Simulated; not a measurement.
# CaS: phonon dispersion

Oldhamite (CaS, space group Fm3̄m, No. 225), a = 5.564 Å. Frequencies computed with LDA from force constants that density-functional perturbation theory gave on 4 × 4 × 4 wavevectors (a plane-wave cutoff of 420 eV and 8 × 8 × 8 k-points), at the computed lattice constants.

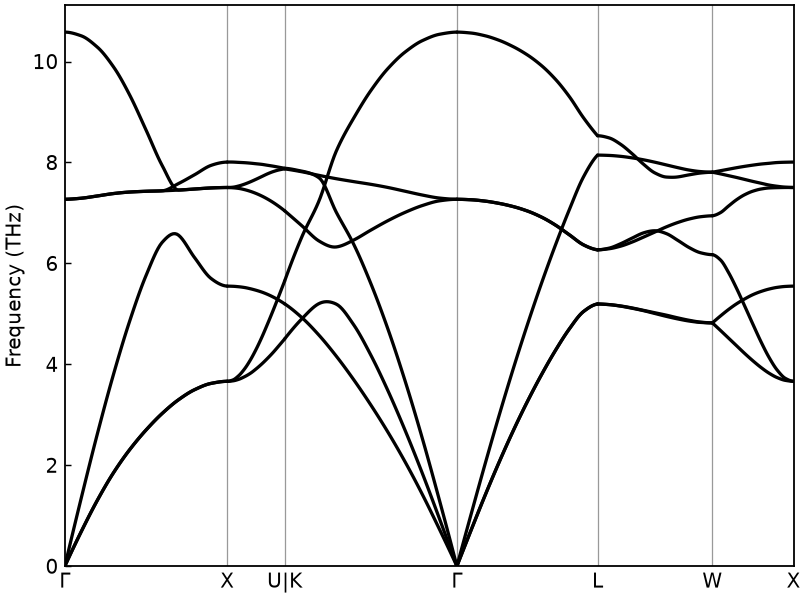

The primitive cell holds two atoms, which makes six branches: three acoustic ones and three optical ones. The top of the dispersion is 10.58 THz, reached at Γ. Along Γ–X, for example, the two lowest branches coincide: they are the transverse acoustic pair, which reaches 3.66 THz at X. The slopes of the acoustic branches next to Γ give speeds of sound towards X of 3.8 km/s for the two transverse waves and 7.4 km/s for the longitudinal one. The LO–TO splitting is included. It puts the highest mode at Γ, approached from X, at 10.58 THz; without it all modes there would lie at 7.27 THz or below.

| point | frequencies (THz) |
| --- | --- |
| Γ | 0.00 (3×), 7.27 (2×), 10.58 |
| X | 3.66 (2×), 5.55, 7.50 (2×), 8.01 |
| U, K | 4.50, 5.20, 5.65, 7.04, 7.87, 7.88 |
| L | 5.20 (2×), 6.27 (2×), 8.15, 8.53 |
| W | 4.82 (2×), 6.17, 6.94, 7.81 (2×) |

The run (DFPT phonons, LDA, CaS, 2 atoms, k-mesh 8×8×8, cutoff 420 eV, q-mesh 4×4×4) took 39 s on 4 threads of Intel Xeon Platinum 8488C (Sapphire Rapids), shared host.
